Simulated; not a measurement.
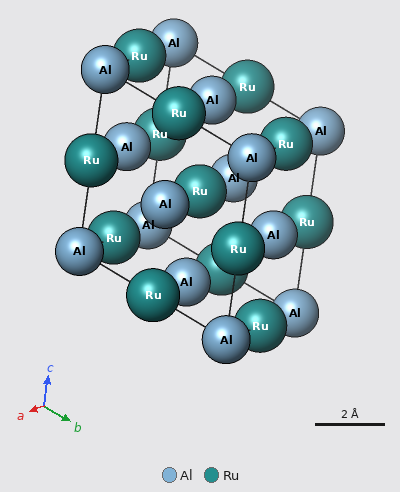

**Figure 1.** The input geometry (spheres-only view of the cell of the calculation, seen slightly off an axis). An atom can appear more than once, as a periodic image.

Single-point calculation, with input and output: AlRu

- system: AlRu (8 atoms in the cell)
- method: DFT PBEsol, scalar-relativistic, plane waves, PAW, no spin polarisation

The structure derives from an entry of the Crystallography Open Database. It belongs to a series of runs on one base structure; here: cell sheared at random, sigma 0.06, atoms nudged by 0.01 A. Figures and captions count atoms from 1; the log counts them from 0 in places.

Input file:
```yaml
crystal:
  lattice:
    - [-2.9434810465, 2.8742485558, 3.0798304062]
    - [2.7175835543, -2.9710609394, 2.9507452975]
    - [3.1042296181, 3.131809511, -3.1766427897]
  atoms:
    - { symbol: Al, position: [0.4975715371, 0.0012971401, 0.5018599497] }
    - { symbol: Al, position: [-0.0003683067, 0.4975202654, 0.4979897126] }
    - { symbol: Al, position: [-0.0009963406, 0.0017930542, -0.0006380383] }
    - { symbol: Al, position: [0.4978249732, 0.4966484937, -0.0022165181] }
    - { symbol: Ru, position: [0.4996876979, 0.5010332239, 0.4989603842] }
    - { symbol: Ru, position: [0.0027304647, -0.0031874033, 0.4982646] }
    - { symbol: Ru, position: [0.003557847, 0.5048405878, 0.003577505] }
    - { symbol: Ru, position: [0.4999921274, 5.46381e-05, 0.002202405] }
basis:
  ecutwfc: 420
kpoints:
  mp_grid: { grid: [8, 8, 8] }
hamiltonian:
  xc: pbesol
scf:
  occupations: { method: gaussian, width: 0.15 }
output:
  forces: true
  stress: true
  eigenvalues: true
```

Launch command:
```bash
dft run input.yaml --threads 2 --pin off --max-ram 5120MiB --backend cpu --events-out ev --progress --plain --runs-dir out
```

Log:
```
Engine: dft, aarch64-unknown-linux-gnu
Pseudopotentials: kind: paw
Pseudopotential: Al, paw, valence charge 3, recommended cutoff 420 eV (normal), Al.paw
Pseudopotential: Ru, paw, valence charge 16, recommended cutoff 420 eV (normal), Ru.paw
Functional definition: PBEsol
  exchange = pbesol_x
  correlation = pbesol_c
Crystal: 8 atoms, lattice volume = 105.178 Å³
Basis set: ecut = 420 eV, 2063 PW (Γ), exchange–correlation on 72×72×80 points (8 copies of the dense FFT grid, shifted against one another)
Bands: 46, of which v1, the nominal top of the filled ones, is band 38 counted from 1 (37 counted from 0)
Symmetry: 1 space group operations
Space group: P1 (ITA 1), of the structure as read, at distance tolerance 4.7e-5 Å
k-points: 260 of 512 (time reversal used)
Non-local potential: Al, projectors of the file, l = 0: 2, l = 1: 2, l = 2: 1
Non-local potential: Ru, projectors of the file, l = 0: 3, l = 1: 2, l = 2: 2, l = 3: 1
PAW form: soft (Blöchl's): semilocal exchange-correlation on the pseudo side does not see the compensation charge
PAW frozen core: Al, regenerated for the run's functional, and the local potential with it (the file was generated under x = pbe(κ = 0.804, μ = 0.2195149727645171), c = pbe(β = 0.06672455060314922))
PAW frozen core: Ru, regenerated for the run's functional, and the local potential with it (the file was generated under x = pbe(κ = 0.804, μ = 0.2195149727645171), c = pbe(β = 0.06672455060314922))
PAW one-centre angular grid: Al, 110 points (default); XC on 64 Gauss nodes
PAW one-centre angular grid: Ru, 590 points (default); XC on 64 Gauss nodes
Initial density: superposition of atomic densities (neutral atoms: chi_scale 0, normalization atom), corrected by the library's trained network
Initial wavefunctions: pseudopotential atomic-orbital guess
Functional: x = pbesol(κ = 0.804, μ = 0.12345679012345678), c = pbesol(β = 0.046)
SCF iter   1: F=—  HF=-25368.824160 eV  |F-HF|=—  |Δ(HF+E_count)|=         —  Δρ=8.50e-3  dr2=8.80e-2  ethr=1.77e-3  ⟨swp⟩=7.5  Hψ=47669  notcnv=0  defer=16
preconditioner: auto → Kerker (q_TF=auto, 2.584 Å⁻¹)  [metal: Δε(μ)=0.002 eV  Ē_g=6.004 eV  σ=0.150 eV  W_gap=0.01  n_scr=26 (ndim 8)  ℏωp=24.0 eV  f_vac=0.000  D(μ)=6.20/eV (n_scr^D=56)]
SCF iter   2: F=—  HF=-25368.807191 eV  |F-HF|=—  |Δ(HF+E_count)|=   1.70e-2  Δρ=3.34e-3  dr2=1.39e-2  ethr=1.16e-4  ⟨swp⟩=1.4  Hψ=16169  notcnv=0  defer=19
SCF iter   3: F=—  HF=-25368.804362 eV  |F-HF|=—  |Δ(HF+E_count)|=   2.83e-3  Δρ=5.32e-4  dr2=1.39e-4  ethr=1.82e-5  ⟨swp⟩=2.0  Hψ=16496  notcnv=0  defer=19
SCF iter   4: F=—  HF=-25368.804376 eV  |F-HF|=—  |Δ(HF+E_count)|=   1.38e-5  Δρ=7.76e-5  dr2=1.07e-5  ethr=1.83e-7  ⟨swp⟩=2.1  Hψ=17515  notcnv=0  defer=19
SCF iter   5: F=—  HF=-25368.804422 eV  |F-HF|=—  |Δ(HF+E_count)|=   4.60e-5  Δρ=1.95e-5  dr2=4.25e-7  ethr=1.41e-8  ⟨swp⟩=2.1  Hψ=16716  notcnv=0  defer=19
SCF iter   6: F=-25368.804422 eV  HF=-25368.804422 eV  |F-HF|=8.31e-9  |Δ(HF+E_count)|=   1.84e-7  Δρ=4.80e-6  dr2=1.89e-8  ethr=1.32e-10  ⟨swp⟩=9.2  Hψ=46553  notcnv=0
SCF 1 converged in 6 iterations: F = -25368.804422 eV  dr2 = 1.89e-8
  greatest PAW one-centre occupation: 0.999 electrons in one spin orbital (limit 2), on the Ru atom at site 5 (counted from 0), in its partial waves of l = 0
SCF converged after 6 iterations
Free energy (F): -25368.804422 eV
Harris-Foulkes:  -25368.804422 eV  (|F-HF|=8.31e-9)
Internal energy: -25368.734309 eV  (E = F + TS)
E sigma→0 (E₀):  -25368.769366 eV
Entropy (-TS):   -0.070112 eV (-8.764 meV/atom)
Fermi energy:    16.353105 eV
--- Per-component energies (eV) ---
  E_band       = -462.945098
  E_kinetic    = 2177.453059
  E_local      = -7133.519571  (includes V_loc(G=0)·N_el)
  E_nonlocal   = 1427.547193
  E_hartree    = 2530.100202
  E_xc         = -924.594701
  E_vxc        = -1083.151854  (∫ρ·V_xc dr)
  E_paw        = -15422.129665  (= ΣΔE_a)
  E_vpaw       = -911.465455  (= ΣTr[D̂ρ^β])
  E_aug_tail   = -0.000794  (compensation charges beyond the density's cutoff)
  E_ewald      = -8024.679772
  E_core_change = 1.089740  (= ΣΔE_core)
  E_smearing   = -0.070112  (= −TS)
  E_closure    = 0.000000  (closes the sum)
  Σ components = -25368.804422   (vs F -25368.804422, Δ=0.00e0)
--- Forces (eV/Å), atoms counted from 1 ---
  atom   1  Al    -0.08380226     0.24793339     0.26562175
  atom   2  Al     0.07800049     0.10486332    -0.06578532
  atom   3  Al    -0.04967374    -0.02397272     0.00757924
  atom   4  Al     0.06665714     0.01187158     0.10193325
  atom   5  Ru    -0.02042467     0.12289301     0.02761311
  atom   6  Ru     0.31382235    -0.27515952    -0.16335704
  atom   7  Ru    -0.19367206    -0.14876555    -0.11746881
  atom   8  Ru    -0.11090765    -0.03966140    -0.05613413
  max |Σ_I F_I| component: 2.11e-6 eV/Å
--- Stress (GPa, compression-positive) ---
        6.170474      -6.327508       9.534092
       -6.327507       0.557838       2.592501
        9.534091       2.592501      -0.162591
  P = ⅓ Tr σ = 2.1886 GPa (21.886 kbar)
--- Band table (eV; the first three rows and the last of 260) ---
  k-point 0: bands = ["-55.3788", "-55.3498", "-55.3427", "-55.3416", "-25.5691", "-25.5665", "-25.5542", "-25.5389", "-25.5342", "-25.5300", "-25.3765", "-25.3672", "-25.3286", "-25.3275", "-25.3131", "-25.2869", "6.5718", "10.1121", "10.2402", "10.2595", "12.6448", "12.6936", "13.0586", "13.1732", "13.1917", "14.5052", "14.6642", "14.6794", "15.0034", "15.0094", "15.0544", "15.0851", "15.1181", "15.3369", "15.3915", "15.4906", "15.6290", "16.2303", "16.4850", "16.7377", "17.7519", "17.9089", "17.9542", "21.3784", "21.6396", "21.8006"]
  k-point 1: bands = ["-55.3774", "-55.3496", "-55.3434", "-55.3426", "-25.5595", "-25.5567", "-25.5485", "-25.5328", "-25.5314", "-25.5303", "-25.3802", "-25.3694", "-25.3369", "-25.3290", "-25.3223", "-25.2975", "6.7172", "10.1795", "10.2749", "10.3015", "12.7020", "12.7625", "12.9133", "13.0308", "13.1077", "14.1457", "14.2941", "14.4983", "14.6000", "14.6350", "15.0296", "15.1219", "15.3333", "15.4845", "15.7025", "15.9379", "16.0393", "16.1188", "16.3505", "16.5785", "17.8691", "17.9959", "18.1491", "21.5237", "21.7496", "22.0640"]
  k-point 2: bands = ["-55.3734", "-55.3490", "-55.3470", "-55.3435", "-25.5412", "-25.5335", "-25.5323", "-25.5267", "-25.5156", "-25.5140", "-25.3972", "-25.3725", "-25.3606", "-25.3448", "-25.3335", "-25.3277", "7.1429", "10.1407", "10.3663", "10.4655", "12.4919", "12.8336", "12.8659", "12.8803", "12.9718", "13.6322", "13.6944", "14.2568", "14.3579", "14.5504", "14.7748", "15.2120", "15.2881", "15.6359", "15.7548", "15.8336", "16.1158", "16.2321", "16.4995", "16.5490", "18.2037", "18.2632", "18.6302", "21.5476", "22.0375", "22.1336"]
  k-point 259: bands = ["-55.3646", "-55.3634", "-55.3562", "-55.3280", "-25.5936", "-25.5745", "-25.5658", "-25.5468", "-25.5231", "-25.5036", "-25.3559", "-25.3548", "-25.3477", "-25.3431", "-25.3019", "-25.2985", "10.3769", "10.3859", "10.4532", "10.7234", "10.7501", "11.1200", "11.4417", "11.6463", "11.7816", "13.3713", "13.4226", "13.4627", "14.4581", "14.5518", "14.5699", "14.6663", "15.0919", "15.1136", "16.6573", "16.7564", "16.7991", "17.8480", "18.0863", "18.4760", "18.5311", "18.5474", "19.0951", "20.1498", "20.7247", "21.2977"]
```

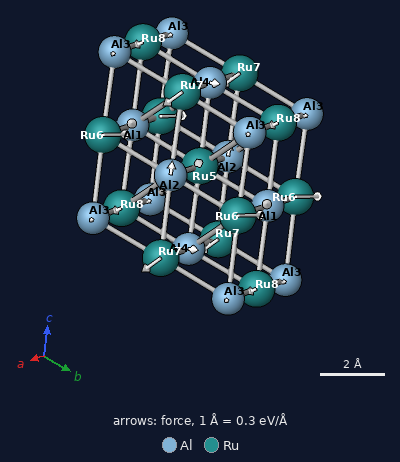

**Figure 2.** Forces on the atoms as white arrows (ball-and-stick view of the cell of the calculation, seen slightly off an axis; atoms are numbered from 1 in the order of the input). The largest act on Ru6 (0.45 eV/Å); Al1 (0.37 eV/Å); Ru7 (0.27 eV/Å); Al2 (0.15 eV/Å). The geometry is not a stationary point of this energy.

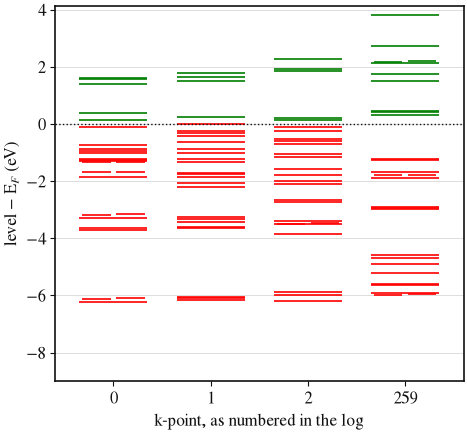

**Figure 3.** Kohn–Sham levels near the Fermi level (dotted) at the few k-points that the log prints; levels within 0.02 eV of each other stand side by side. The system is metallic on the full mesh.

Summary:

| quantity | value |
| --- | --- |
| outcome | converged |
| space group (tolerance 0.01 Å) | P1 (1) |
| electrons treated | 76 |
| free energy | −25368.8044 eV |
| Fermi energy | 16.353 eV |
| gap on the k-point mesh | none (metallic) |
| pressure | 2.19 GPa |
| largest force (length of the vector) | 0.448 eV/Å |
| hardware | 2 threads of Arm Neoverse V2, 24 GiB of memory available, shared host |
| wall time | 46 s (CPU time 92 s) |
| peak memory | 1 GiB |
